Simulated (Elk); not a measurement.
# BaFeO3: moments or none, part 3 of 3

Wanted: the moments of BaFeO3 and the energy gained by spin polarisation.

Elk 11.2.3 (patched build); PBE; all-electron APW+lo, Dirac cores, scalar-relativistic bands.

So far. Step 3 (Start 2: no spin polarisation): It lies 1099 meV a seeded atom over the first start. Step 4 (Another try): Taking so much of each cycle's output makes the cycles overshoot; a small step or a mixer with history is the cure.

The database entry behind the starting cell differs from later determinations by our own check (an axis about 1.3 % long against later determinations), so it need not match the best structure at ambient conditions.

## 6. Orbital moments

Level of this step: PBE; all-electron APW+lo, Dirac cores, scalar-relativistic bands with second-variational spin-orbit coupling (Elk).

Orbital moments arise only with spin–orbit coupling, and measured moments hold them.

The run goes on from the saved lowest state, with the moments along the z axis of the cell.

File elk.in:

```
tasks
  1
  15

xctype
  20

reducebf
  0.6

epsengy
  1e-05

maxscl
  100

rgkmax
  7.0

nempty
  12

swidth
  0.003

lmaxi
  3

spinpol
  .true.

spinorb
  .true.

cmagz
  .true.

sppath
  './'

avec
  7.59669902100 0.00000000000 0.00000000000
  0.00000000000 7.59669902100 0.00000000000
  0.00000000000 0.00000000000 7.59669902100

atoms
  3
  'Ba.in'
  1
  0.0000000000 0.0000000000 0.0000000000   0.000000 0.000000 0.000000
  'Fe.in'
  1
  0.5000000000 0.5000000000 0.5000000000   0.000000 0.000000 -0.000300
  'O.in'
  3
  0.5000000000 0.5000000000 0.0000000000   0.000000 0.000000 0.000000
  0.0000000000 0.5000000000 0.5000000000   0.000000 0.000000 0.000000
  0.5000000000 0.0000000000 0.5000000000   0.000000 0.000000 0.000000

ngridk
  6 6 6
```

On the command line:

```
$ OMP_NUM_THREADS=4 elk
```

Numbers of over 12 decimals in the logs are rounded to 6 here.

The log of the run:

```text
Warning(chksvso): spin-orbit splittings by the second variation are low [figures from our tests cut]: local-orbitals by j (lorbdm 7 and 8, zora) mend levels alone

--- INFO.OUT ---
┌─────────────────────────┐
│ Elk code version 11.2.3 │
└─────────────────────────┘

All units are atomic (Hartree, Bohr, etc.)

┌──────────────────────────────────────────┐
│ Ground-state run resuming from STATE.OUT │
└──────────────────────────────────────────┘

Lattice vectors :
   7.596699021       0.000000000       0.000000000
   0.000000000       7.596699021       0.000000000
   0.000000000       0.000000000       7.596699021

Species : 1 (Ba)
 parameters loaded from : Ba.in
 name : barium
 nuclear charge    :   -56.00000000
 electronic charge :    56.00000000
 atomic mass :    250331.8071
 muffin-tin radius :    2.800000000
 number of radial points in muffin-tin :   1393
 inner part over the whole radius :   0.9950032293E-02
 number on inner part of muffin-tin    :    996
 approximate nuclear radius :   0.9171481901E-04
 number of mesh points to nuclear radius :    504
 atomic positions (lattice), magnetic fields (Cartesian) :
  1 :   0.00000000  0.00000000  0.00000000    0.00000000  0.00000000  0.00000000

Species : 2 (Fe)
 parameters loaded from : Fe.in
 name : iron
 nuclear charge    :   -26.00000000
 electronic charge :    26.00000000
 atomic mass :    101799.2075
 muffin-tin radius :    2.141914006
 number of radial points in muffin-tin :    993
 inner part over the whole radius :   0.9919286542E-02
 number on inner part of muffin-tin    :    698
 approximate nuclear radius :   0.7160107270E-04
 number of mesh points to nuclear radius :    334
 atomic positions (lattice), magnetic fields (Cartesian) :
  1 :   0.50000000  0.50000000  0.50000000    0.00000000  0.00000000  0.00000000

Species : 3 (O)
 parameters loaded from : O.in
 name : oxygen
 nuclear charge    :   -8.000000000
 electronic charge :    8.000000000
 atomic mass :    29165.12205
 muffin-tin radius :    1.606435505
 number of radial points in muffin-tin :    593
 inner part over the whole radius :   0.9821042156E-02
 number on inner part of muffin-tin    :    406
 approximate nuclear radius :   0.5115538663E-04
 number of mesh points to nuclear radius :    174
 atomic positions (lattice), magnetic fields (Cartesian) :
  1 :   0.50000000  0.50000000  0.00000000    0.00000000  0.00000000  0.00000000
  2 :   0.00000000  0.50000000  0.50000000    0.00000000  0.00000000  0.00000000
  3 :   0.50000000  0.00000000  0.50000000    0.00000000  0.00000000  0.00000000

Total number of atoms per unit cell :    5
Total muffin-tin volume :    185.2095994
 ratio of muffin-tin to unit cell volume :   0.4224630518

Spin treatment :
 spin-polarised
 spin-orbit coupling
 global magnetic field (Cartesian) :    0.000000000       0.000000000       0.000000000
 collinear magnetisation in z-direction

Number of Bravais lattice symmetries :   48
Number of crystal symmetries         :    8
Crystal has inversion symmetry
Real symmetric eigensolver will be used

k-point grid :      6     6     6
k-point offset :    0.000000000       0.000000000       0.000000000
k-point set is reduced with full crystal symmetry group
Total number of k-points :       44

Muffin-tin radius times maximum |G+k| :    7.000000000
 using average radius
Maximum |G+k| for APW functions       :    3.585617181
Maximum (1/2)|G+k|²                   :    6.428325284
Maximum |G| for potential and density :    12.00000000
Constant for pseudocharge density :    8
 order of it for each species :   15  15  15
 order of it for pair densities of each species (exact exchange by exxq0 0: 15) :   15  12   5
Radial integration step length :    1

G-vector grid sizes :     30    30    30
Number of G-vectors :    12893

Maximum angular momentum used for
 APW functions            :    8
 outer part of muffin-tin :    6
 inner part of muffin-tin :    3

Number of empty states         :     60
Total number of valence states :    176
Total number of core states    :     52

Third-order local-orbitals added for an l without core states : T
Total number of local-orbitals :     65

Exchange-correlation functional :     20     0     0
 Perdew-Burke-Ernzerhof, Phys. Rev. Lett. 77, 3865 (1996)
 gradient requirement :    1
 generalised gradient approximation (GGA)

Smearing type :    3
 Fermi-Dirac
Smearing width :   0.3000000000E-02
Effective electronic temperature (K) :    947.3250744

Mixing type :    3
 Broyden mixing, J. Phys. A: Math. Gen. 17, L317 (1984)

Potential read in from STATE.OUT

┌──────────────────────────────┐
│ Self-consistent loop started │
└──────────────────────────────┘

[... earlier loops left out ...]

┌──────────────────┐
│ Loop number : 15 │
└──────────────────┘

Energies :
 Fermi                       :     0.243911
 sum of occupied eigenvalues :     -5853.5773917018
 electron kinetic            :      10203.388627762
 core electron kinetic       :      9748.0598316648
 Coulomb                     :     -19561.554206076
 Coulomb potential           :     -15692.367057281
 nuclear-nuclear             :     -1027.0915150280
 electron-nuclear            :     -21397.065967415
 Hartree                     :      2862.6032763672
 Madelung                    :     -11715.370677435
 xc potential                :     -364.38196957244
 xc effective B-field        :    -0.216993
 external B-field            :      0.000000
 exchange                    :     -274.81529033596
 correlation                 :     -5.077993
 electron entropic           :    -0.10616655412376E-02
 total energy                :     -9638.0599235167
 (external B-field energy excluded from total)

Density of states at Fermi energy :    34.63564653
 (states/Hartree/unit cell)

Estimated indirect band gap :   0.1127212554E-01
 from k-point 4 to k-point 35
Estimated direct band gap   :   0.1545722030E-01
 at k-point 5

Charges :
 core                        :    52.00000000
 valence                     :    54.00000000
 interstitial                :    6.801824387
 muffin-tins (core leakage)
  species : 1 (Ba)
   atom 1                    :    53.75876841     (  0.5073275290E-05)
  species : 2 (Fe)
   atom 1                    :    24.15567970     ( -0.2192831197E-06)
  species : 3 (O)
   atom 1                    :    7.094529424     ( -0.1695640379E-06)
   atom 2                    :    7.094599038     ( -0.1695650447E-06)
   atom 3                    :    7.094599038     ( -0.1695650447E-06)
 total in muffin-tins        :    99.19817561
 total calculated charge     :    105.9995918
 total charge                :    106.0000000
 error                       :   0.4082102483E-03

Moments :
 interstitial                :   0.1571948210
 muffin-tins
  species : 1 (Ba)
   atom 1                    :   0.1637150864E-01
  species : 2 (Fe)
   atom 1                    :    3.159358592
  species : 3 (O)
   atom 1                    :   0.1707878065
   atom 2                    :   0.1713398924
   atom 3                    :   0.1713398924
 total in muffin-tins        :    3.689197692
 total moment                :    3.846392513

┌──────────────────────────────┐
│ Self-consistent loop stopped │
└──────────────────────────────┘

Wrote STATE.OUT
```

It took 8.1 min on 4 threads of Arm Neoverse N1, shared host; peak memory 0.53 GiB; 32 min of CPU time.

Spin moment in the muffin-tin sphere by atom:

```csv
atom,spin moment in the muffin-tin sphere (μB)
Ba1,0.02
Fe2,3.16
O3,0.17
O4,0.17
O5,0.17
```

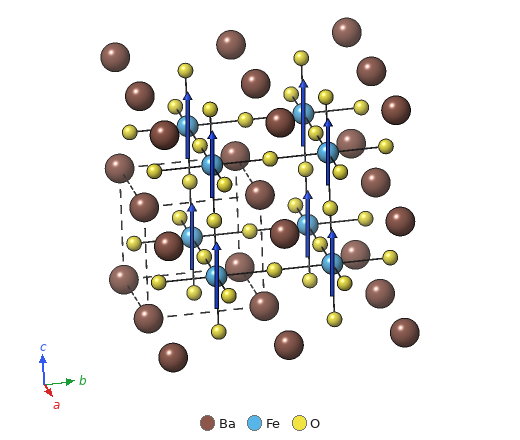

Spin moment in the muffin-tin sphere as arrows, the longest 3.16 μB. Up and down stand for the sign. Arrows give size and sign along the axis of quantisation, drawn up and down the page. 2×2×2 cells are drawn. Some periodic images of atoms are drawn too.

Read from the output:

- density of states at the Fermi level: 1.273 states/eV/cell
- moment between the spheres: 0.1572 μB
- magnetization: 3.846 μB
- final state: ferromagnetic

Orbital moment <L> in the sphere by atom:

```csv
atom,x (μB),y (μB),z (μB),size
Ba1,0.0000,0.0000,0.0012,0.0012
Fe2,0.0000,0.0000,0.0221,0.0221
O3,0.0000,0.0000,-0.0014,0.0014
O4,0.0000,0.0000,0.0044,0.0044
O5,0.0000,0.0000,0.0044,0.0044
```

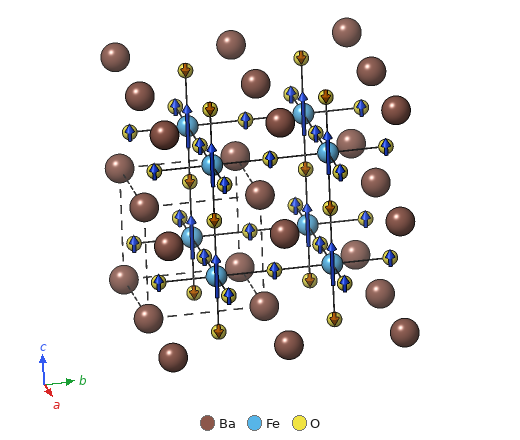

Orbital moment <L> in the sphere as arrows, the longest 0.0221 μB. Each arrow also spans its atom, so small moments look longer than they are. The two directions have two colours. 2×2×2 cells are drawn. Some periodic images of atoms are drawn too.

## 7. Outcome

- lower run: with moments
- largest site moment: 3.16 μB
- energy gained by spin polarisation: 1099 meV a seeded atom
- with spin–orbit coupling: largest spin moment and its orbital moment: 3.16 and 0.0221 μB

**Reading.** The crystal holds moments, up to 3.16 μB, and gains 1099 meV a seeded atom by them. The orbital moment is almost quenched. No antiferromagnetic order was tried, so the session says nothing on how the moments order. With a GGA and lmaxo under 10 this build's totals carry angular errors that reach some ten meV an atom in oxides, so smaller differences are in doubt.

[Logs and program files are shortened in this print: banners, set-up blocks, solver, clock and traceback lines can be left out without a mark of their own.]

[Logs are printed without paths, hosts, clocks, repeated set-up lines and the standing remarks that a program may print on its own settings, such as how far it seeks lower states.]

[Hosts, paths, dates, database ids (printed as entryN), source tags and the programs' standing remarks are cut or masked in the printed files.]

[Where a cell is said to come from a database of computed structures, the database is the Materials Project.]
